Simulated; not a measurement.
**Density-of-states calculation of LiTbSe₂**

LiTbSe₂ (P4/mmm, 4 atoms in the cell), computed with DFT LDA, scalar-relativistic, plane waves, PAW, no spin polarisation.

The structure derives from a Materials Project entry. It belongs to a series of runs on one base structure; here: no spin, no U: the state that is screened. Figures and captions count atoms from 1; the log counts them from 0 in places.

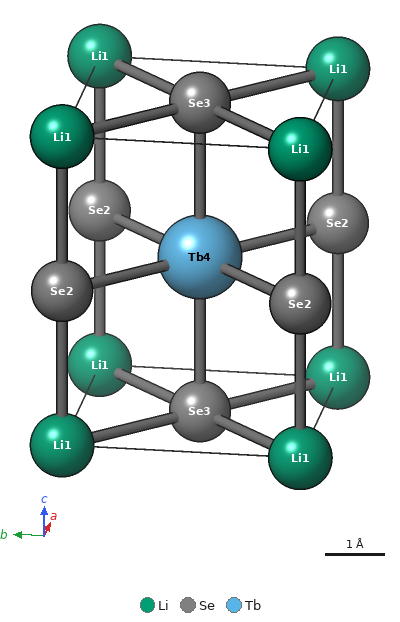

*The structure as given in the input (ball-and-stick view of the cell of the calculation, seen at an oblique angle; atoms are numbered from 1 in the order of the input).*

Near neighbours in the crystal (not all of them lie inside the picture): Li has 6 Se at 2.79 to 2.90 Å; Se has 2 Li at 2.79 Å and 4 Tb at 2.90 Å; Se has 4 Li at 2.90 Å and 2 Tb at 2.79 Å; Tb has 6 Se at 2.79 to 2.90 Å.

**Key numbers**

- outcome: converged
- space group (tolerance 0.01 Å): P4/mmm (123)
- electrons treated: 54
- free energy: −20702.8245 eV
- Fermi energy: 7.867 eV
- gap on the k-point mesh: none (metallic)
- pressure: −4.55 GPa
- largest force (length of the vector): under 0.001 eV/Å
- hardware: 4 threads of Arm Neoverse V1, 24 GiB of memory available, shared host
- wall time: 2.3 s (CPU time 7.6 s)
- peak memory: 0.42 GiB

The f shell of Tb is treated without spin polarisation, U or a localised state, so a metallic result may be an artefact of the set-up. The k-point mesh is coarse for a cell of this size, so the results may not be converged.

**Input file**
```yaml
crystal:
  lattice:
    - [4.1068654702, 0.0, 0.0]
    - [0.0, 4.1068654702, 0.0]
    - [0.0, 0.0, 5.5822056072]
  atoms:
    - { symbol: Li, position: [0.0, 0.0, 0.0] }
    - { symbol: Se, position: [0.0, 0.0, 0.5] }
    - { symbol: Se, position: [0.5, 0.5, 0.0] }
    - { symbol: Tb, position: [0.5, 0.5, 0.5] }
basis:
  ecutwfc: 420
  ecutrho_ratio: 4
kpoints:
  mp_grid: { grid: [4, 4, 2] }
hamiltonian:
  xc: lda
scf:
  occupations: { method: gaussian, width: 0.05 }
  n_extra_bands: 21
output:
  forces: true
  stress: true
  eigenvalues: true
  populations: true
  hubbard: { sites: [{ species: Tb, l: f }] }
  dos: { projected: true, de: 0.02 }
  write_density: true
  write_potential: true
  elf: true
  volumetric_format: npy
```

Launch command:
```bash
dft run input.yaml --threads 4 --pin off --max-ram 6144MiB --backend cpu --events-out ev --progress --plain --runs-dir out
```

**Log**
```
Tb: projections on atomic orbitals take those of the free atom [Kr 4d10] 4f9 5s2 5p6 5d0 6s2, of charge +0.00 (hamiltonian.pseudopotentials.projection_atoms); the dataset's partial waves leave at most 4.5e-4 of an orbital's norm unspanned inside its sphere
scf.n_extra_bands = 21 over 27 filled bands (N_el = 54.0): the run solves 48 bands
Engine: dft, aarch64-unknown-linux-gnu
Pseudopotentials: kind: paw
Pseudopotential: Li, paw, valence charge 3, recommended cutoff 420 eV (normal), Li.paw
Pseudopotential: Se, paw, valence charge 16, recommended cutoff 420 eV (normal), Se.paw
Pseudopotential: Tb, paw, valence charge 19, recommended cutoff 420 eV (normal), Tb.paw
Functional definition: SPW92
  exchange = slater_x
  correlation = pw_c
Crystal: 4 atoms, lattice volume = 94.151 Å³
Basis set: ecut = 420 eV, 1835 PW (Γ)
Bands: 48, of which v1, the nominal top of the filled ones, is band 27 counted from 1 (26 counted from 0)
Symmetry: 16 space group operations
Space group: P4/mmm (ITA 123), of the structure as read, at distance tolerance 4.5e-5 Å
k-points: 12 of 32
Non-local potential: Li, projectors of the file, l = 0: 3, l = 1: 2, l = 2: 1
Non-local potential: Se, projectors of the file, l = 0: 2, l = 1: 2, l = 2: 3, l = 3: 1
Non-local potential: Tb, projectors of the file, l = 0: 3, l = 1: 2, l = 2: 2, l = 3: 3
PAW form: soft (Blöchl's): semilocal exchange-correlation on the pseudo side does not see the compensation charge
PAW frozen core: Se, regenerated for the run's functional, and the local potential with it (the file was generated under x = pbe(κ = 0.804, μ = 0.2195149727645171), c = pbe(β = 0.06672455060314922))
PAW frozen core: Tb, regenerated for the run's functional, and the local potential with it (the file was generated under x = pbe(κ = 0.804, μ = 0.2195149727645171), c = pbe(β = 0.06672455060314922))
PAW one-centre angular grid: Li, 110 points (default); XC on 64 Gauss nodes
PAW one-centre angular grid: Se, 590 points (default); XC on 64 Gauss nodes
PAW one-centre angular grid: Tb, 590 points (default); XC on 64 Gauss nodes
Initial density: superposition of atomic densities (neutral atoms: chi_scale 0, normalization atom), corrected by the library's trained network
Initial wavefunctions: pseudopotential atomic-orbital guess
Functional: x = slater, c = lda
SCF iter   1: F=—  HF=-20702.904881 eV  |F-HF|=—  |Δ(HF+E_count)|=         —  Δρ=4.61e-2  dr2=2.15e0  ethr=1.77e-3  ⟨swp⟩=6.0  Hψ=2490  notcnv=0  defer=49
preconditioner: auto → Kerker (q_TF=auto, 2.487 Å⁻¹)  [metal: Δε(μ)=0.009 eV  Ē_g=14.074 eV  σ=0.050 eV  W_gap=0.10  n_scr=28 (ndim 8)  ℏωp=21.0 eV  f_vac=0.001  D(μ)=52.36/eV (n_scr^D=1608)]
SCF iter   2: F=—  HF=-20703.088917 eV  |F-HF|=—  |Δ(HF+E_count)|=   1.84e-1  Δρ=8.62e-2  dr2=2.18e0  ethr=1.77e-3  ⟨swp⟩=1.7  Hψ=694  notcnv=0  defer=57  recentre
SCF iter   3: F=—  HF=-20702.914018 eV  |F-HF|=—  |Δ(HF+E_count)|=   1.75e-1  Δρ=4.78e-2  dr2=1.81e0  ethr=1.77e-3  ⟨swp⟩=1.6  Hψ=450  notcnv=0  defer=57
SCF iter   4: F=—  HF=-20702.899134 eV  |F-HF|=—  |Δ(HF+E_count)|=   1.49e-2  Δρ=4.40e-2  dr2=1.63e0  ethr=1.77e-3  ⟨swp⟩=1.0  Hψ=549  notcnv=0  defer=56
SCF iter   5: F=—  HF=-20702.874584 eV  |F-HF|=—  |Δ(HF+E_count)|=   2.45e-2  Δρ=3.49e-2  dr2=9.31e-1  ethr=1.77e-3  ⟨swp⟩=1.6  Hψ=450  notcnv=0  defer=56
SCF iter   6: F=—  HF=-20702.833108 eV  |F-HF|=—  |Δ(HF+E_count)|=   4.15e-2  Δρ=1.19e-2  dr2=1.52e-1  ethr=1.72e-3  ⟨swp⟩=1.6  Hψ=526  notcnv=0  defer=56
SCF iter   7: F=—  HF=-20702.827153 eV  |F-HF|=—  |Δ(HF+E_count)|=   5.95e-3  Δρ=5.34e-3  dr2=3.59e-2  ethr=2.82e-4  ⟨swp⟩=1.5  Hψ=565  notcnv=0  defer=121
SCF iter   8: F=—  HF=-20702.828932 eV  |F-HF|=—  |Δ(HF+E_count)|=   1.78e-3  Δρ=6.80e-3  dr2=2.03e-2  ethr=6.65e-5  ⟨swp⟩=1.6  Hψ=526  notcnv=0  defer=134
SCF iter   9: F=—  HF=-20702.824863 eV  |F-HF|=—  |Δ(HF+E_count)|=   4.07e-3  Δρ=2.11e-3  dr2=1.64e-3  ethr=3.76e-5  ⟨swp⟩=1.6  Hψ=456  notcnv=0  defer=134
SCF iter  10: F=—  HF=-20702.824498 eV  |F-HF|=—  |Δ(HF+E_count)|=   3.65e-4  Δρ=9.45e-4  dr2=3.29e-4  ethr=3.05e-6  ⟨swp⟩=1.2  Hψ=464  notcnv=0  defer=134
SCF iter  11: F=—  HF=-20702.824656 eV  |F-HF|=—  |Δ(HF+E_count)|=   1.58e-4  Δρ=2.60e-3  dr2=1.98e-3  ethr=6.09e-7  ⟨swp⟩=2.0  Hψ=496  notcnv=0  defer=134  recentre
SCF iter  12: F=—  HF=-20702.824487 eV  |F-HF|=—  |Δ(HF+E_count)|=   1.69e-4  Δρ=4.80e-4  dr2=7.65e-5  ethr=6.09e-7  ⟨swp⟩=1.5  Hψ=455  notcnv=0  defer=134
SCF iter  13: F=—  HF=-20702.824474 eV  |F-HF|=—  |Δ(HF+E_count)|=   1.30e-5  Δρ=1.49e-4  dr2=1.89e-5  ethr=1.42e-7  ⟨swp⟩=1.0  Hψ=441  notcnv=0  defer=134
SCF iter  14: F=—  HF=-20702.824472 eV  |F-HF|=—  |Δ(HF+E_count)|=   1.84e-6  Δρ=5.87e-5  dr2=5.11e-6  ethr=3.50e-8  ⟨swp⟩=1.0  Hψ=441  notcnv=0  defer=134
SCF iter  15: F=—  HF=-20702.824472 eV  |F-HF|=—  |Δ(HF+E_count)|=   3.50e-7  Δρ=5.85e-5  dr2=3.17e-6  ethr=9.47e-9  ⟨swp⟩=1.0  Hψ=441  notcnv=0  defer=134
SCF iter  16: F=—  HF=-20702.824471 eV  |F-HF|=—  |Δ(HF+E_count)|=   6.95e-7  Δρ=3.11e-5  dr2=3.34e-7  ethr=5.86e-9  ⟨swp⟩=2.3  Hψ=543  notcnv=0  defer=134
SCF iter  17: F=—  HF=-20702.824471 eV  |F-HF|=—  |Δ(HF+E_count)|=   6.68e-8  Δρ=1.37e-5  dr2=8.10e-8  ethr=1.85e-10  ⟨swp⟩=13.9  Hψ=4462  notcnv=0
SCF iter  18: F=—  HF=-20702.824471 eV  |F-HF|=—  |Δ(HF+E_count)|=   7.63e-9  Δρ=1.37e-5  dr2=6.29e-8  ethr=1.50e-10  ⟨swp⟩=6.9  Hψ=2471  notcnv=0
SCF iter  19: F=—  HF=-20702.824471 eV  |F-HF|=—  |Δ(HF+E_count)|=   1.05e-8  Δρ=2.02e-5  dr2=1.13e-7  ethr=1.16e-10  ⟨swp⟩=6.8  Hψ=2374  notcnv=0
SCF iter  20: F=-20702.824471 eV  HF=-20702.824471 eV  |F-HF|=3.39e-8  |Δ(HF+E_count)|=   9.54e-9  Δρ=6.50e-6  dr2=1.31e-8  ethr=1.16e-10  ⟨swp⟩=6.0  Hψ=2457  notcnv=0
SCF 1 converged in 20 iterations: F = -20702.824471 eV  dr2 = 1.31e-8
  greatest PAW one-centre occupation: 1.000 electrons in one spin orbital (limit 2), on the Se atom at site 2 (counted from 0), in its partial waves of l = 2
```

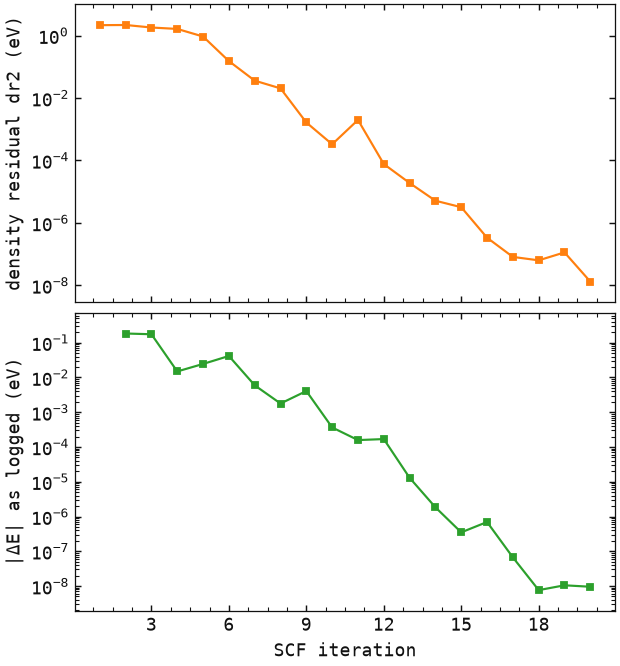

*Convergence of the self-consistent field: density residual dr2 and size of the energy change against the SCF iteration.*

The residual comes down, with one marked jump up, by a factor of about 6, at step 11.

```
SCF converged after 20 iterations
Free energy (F): -20702.824471 eV
Harris-Foulkes:  -20702.824471 eV  (|F-HF|=3.39e-8)
Internal energy: -20702.749055 eV  (E = F + TS)
E sigma→0 (E₀):  -20702.786763 eV
Entropy (-TS):   -0.075416 eV (-18.854 meV/atom)
Fermi energy:    7.867345 eV
--- Per-component energies (eV) ---
  E_band       = -886.204174
  E_kinetic    = 611.673443
  E_local      = -8381.768314  (includes V_loc(G=0)·N_el)
  E_nonlocal   = -522.788938
  E_hartree    = 3851.113049
  E_xc         = -404.108068
  E_vxc        = -413.772993  (∫ρ·V_xc dr)
  E_paw        = -10185.552586  (= ΣΔE_a)
  E_vpaw       = 118.228664  (= ΣTr[D̂ρ^β])
  E_aug_tail   = -0.001174  (compensation charges beyond the density's cutoff)
  E_ewald      = -5677.178463
  E_core_change = 5.861996  (= ΣΔE_core)
  E_smearing   = -0.075416  (= −TS)
  E_closure    = -0.000000  (closes the sum)
  Σ components = -20702.824471   (vs F -20702.824471, Δ=0.00e0)
--- Forces (eV/Å), atoms counted from 1 ---
  atom   1  Li    -0.00000000     0.00000000     0.00000000
  atom   2  Se    -0.00000000     0.00000000     0.00000000
  atom   3  Se     0.00000000     0.00000000     0.00000000
  atom   4  Tb    -0.00000000    -0.00000000     0.00000000
  max |Σ_I F_I| component: 9.76e-30 eV/Å
--- Stress (GPa, compression-positive) ---
       -4.494935       0.000000       0.000000
        0.000000      -4.494935       0.000000
        0.000000       0.000000      -4.664427
  P = ⅓ Tr σ = -4.5514 GPa (-45.514 kbar)
--- Band table (eV; the first three rows and the last of 12) ---
  k-point 0: bands = ["-39.2189", "-39.2109", "-39.2103", "-39.2064", "-39.2064", "-38.8085", "-38.8005", "-38.7991", "-38.7991", "-38.7983", "-36.8575", "-35.4114", "-12.6493", "-12.4986", "-12.4986", "-4.8737", "-3.9813", "4.7687", "6.1108", "6.1108", "6.9383", "7.0629", "7.0629", "7.8314", "7.8354", "7.9649", "7.9649", "8.4158", "8.4158", "8.4251", "8.7209", "10.8929", "11.3183", "11.3183", "11.4469", "12.1365", "12.7047", "14.9404", "17.7393", "17.7778", "17.7778", "17.8856", "19.7066", "19.7066", "20.2078", "20.2736", "21.8438", "22.8380"]
  k-point 1: bands = ["-39.2189", "-39.2109", "-39.2103", "-39.2064", "-39.2064", "-38.8080", "-38.8005", "-38.7991", "-38.7991", "-38.7983", "-36.8576", "-35.4122", "-12.6894", "-12.4977", "-12.4977", "-4.7304", "-3.8060", "4.7082", "5.4840", "6.3110", "6.3110", "6.7103", "6.7103", "7.7967", "7.7967", "7.8252", "7.8343", "7.8586", "8.2484", "8.2484", "8.8328", "11.4748", "11.5014", "12.9794", "12.9794", "13.4493", "13.8441", "14.2628", "16.9299", "16.9299", "17.7664", "17.7664", "17.7848", "18.4520", "19.5695", "21.0196", "22.2464", "23.0070"]
  k-point 2: bands = ["-39.2190", "-39.2108", "-39.2102", "-39.2064", "-39.2064", "-38.8085", "-38.8005", "-38.7991", "-38.7991", "-38.7982", "-36.8574", "-35.4095", "-12.6423", "-12.6027", "-12.4842", "-4.5534", "-3.9364", "4.8604", "4.9459", "5.6995", "6.0719", "6.7541", "7.1095", "7.8248", "7.8252", "7.8358", "7.9343", "7.9481", "8.0584", "8.1282", "10.2818", "11.5433", "11.5480", "12.3359", "12.7720", "13.4746", "13.8797", "15.5748", "15.7187", "16.2047", "17.7085", "17.8645", "18.4196", "19.2082", "19.8211", "21.4136", "22.6805", "22.8212"]
  k-point 11: bands = ["-39.2197", "-39.2105", "-39.2099", "-39.2064", "-39.2064", "-38.8079", "-38.8006", "-38.7992", "-38.7992", "-38.7980", "-36.8572", "-35.4031", "-12.6603", "-12.6235", "-12.6235", "-4.4365", "-3.4368", "5.0710", "5.0710", "5.1372", "5.4694", "5.4694", "5.8020", "7.7704", "7.7935", "7.7935", "7.8273", "7.8273", "7.8835", "7.9696", "11.7782", "11.7782", "12.4644", "13.3896", "13.8389", "14.2063", "14.3781", "15.2525", "15.2525", "17.2098", "17.2098", "18.8362", "18.8504", "20.9729", "20.9729", "21.7090", "22.3233", "22.6406"]
--- Löwdin populations: 4 sites ---
  site symbol       q [e]
     0     Li      2.3140
     1     Se     16.1938
     2     Se     16.3308
     3     Tb     19.0647
  spilling = 0.001789 (of n_electrons = 54.000000)
--- Occupation matrices: 1 shell (Löwdin-built; ε = 2.00e-2, provisional) ---
  Tb3 f_4F: site group D4h (4/mmm)
  Tb3 f_4F -      Tr n = 4.3819  λ = 0.611 0.611 0.613 0.627 0.636 0.642 0.642  [7× z3 0.14 (T1u 0.43) Eu(0.57)]
  Tr n, λ and their labels are of the run-group-symmetrised matrices; stabiliser: 32 of 32 elements of G0×{1,Θ} (closed), max defect 2.4e-15 at τ = 4.2e-3
```

**File populations.tsv**
```
# site	symbol	l	j	q
# orbitals = lowdin
# n_electrons = 54.000000
# spilling = 0.001789
# projection_atom_Tb: [Kr 4d10] 4f9 5s2 5p6 5d0 6s2
0	Li	0_1S	-	1.981810
0	Li	0_2S	-	0.332181
1	Se	0_4S	-	1.647705
1	Se	1_4P	-	4.546670
1	Se	2_3D	-	9.999465
2	Se	0_4S	-	1.722595
2	Se	1_4P	-	4.608347
2	Se	2_3D	-	9.999893
3	Tb	0_5S	-	1.942708
3	Tb	0_6S	-	0.454756
3	Tb	1_5P	-	5.983520
3	Tb	2_5D	-	1.919972
3	Tb	3_4F	-	8.763777
```

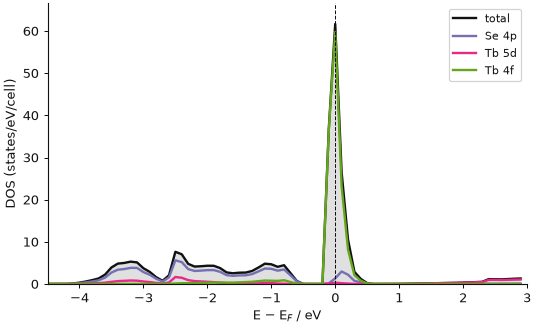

*Density of states (projected on Löwdin-orthogonalised atomic shells), with energies from the Fermi level.*

There are states at the Fermi level: a metal at this level of theory.

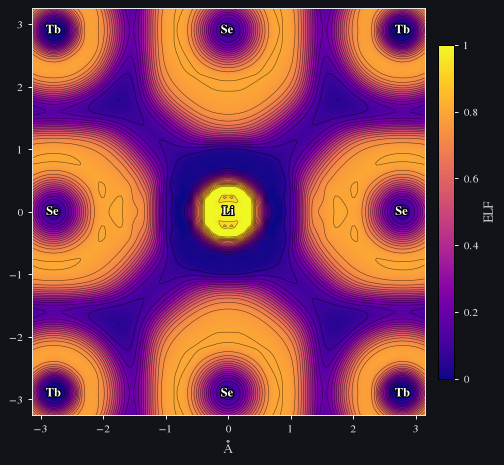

*Electron localisation function on the (11̄0) plane of the conventional cell.*

The section cuts through Li, Se and Tb sites. Li–Se (2.79 Å): the ELF is about 0.75 at the midpoint (no shared pair; the contact is polar). Tb–Se (2.79 Å): the ELF is about 0.30 at the midpoint; no shared pair; the contact is polar. Li–Se (2.90 Å): the ELF is about 0.70 at the midpoint; a polar contact without a shared pair, in a metal. Tb–Se (2.90 Å): the ELF peaks at about 0.80 in the valence shell of Se, 0.9 Å from its nucleus, and drops to about 0.15 between the two atoms; no shared pair; the contact is polar. The strong features right at Li and Tb lie inside the PAW spheres (semicore, d or f shells) and say nothing about bonding. The fields are those of the smooth PAW valence density.

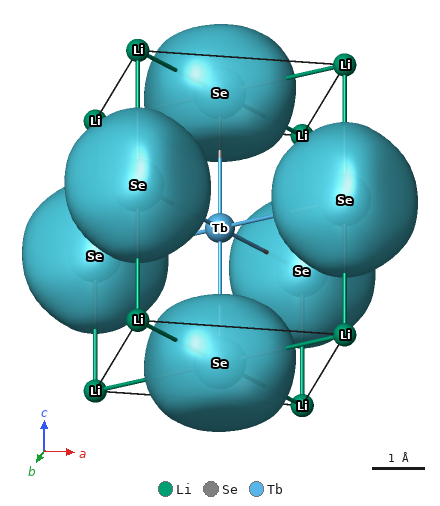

*Isosurface of the ELF at 0.6 (cyan), seen at an oblique angle. Only the valence region is drawn (cores and ρ < 0.01 e/Å³ removed). Sticks mark near contacts. The outline is the cell set on symmetry axes.*

Profiles from the grid: Li–Se (2.79 Å): the ELF is about 0.75 at the midpoint (no shared pair; the contact is polar). Tb–Se (2.79 Å): the ELF is about 0.30 at the midpoint (no shared pair; the contact is polar).
